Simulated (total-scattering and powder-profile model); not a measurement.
# Pair distribution function of KZnF₃

KZnF₃ in the cubic space group Pm3̄m, a = 4.050 Å. Total scattering of X-rays by this structure would give the G(r) below, computed and cut at Q = 18 Å⁻¹.

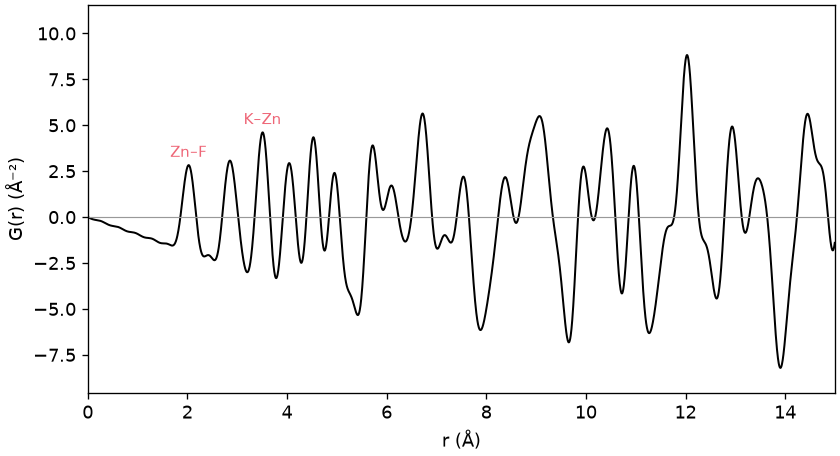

The first peak, at 2.03 Å, comes from Zn–F pairs: in the structure Zn has six F neighbours at 2.02 Å. Next come F–F pairs at 2.86 Å and K–F pairs at 2.86 Å. Below the first distance there are no pairs, so G(r) falls along −4πρ₀r, here with ρ₀ = 0.075 atoms/Å³; the ripples on that line and between the peaks come from the cut at Q = 18 Å⁻¹. With X-rays a pair counts by the product of its electrons: Zn–Zn weighs 11 times as much as F–F.
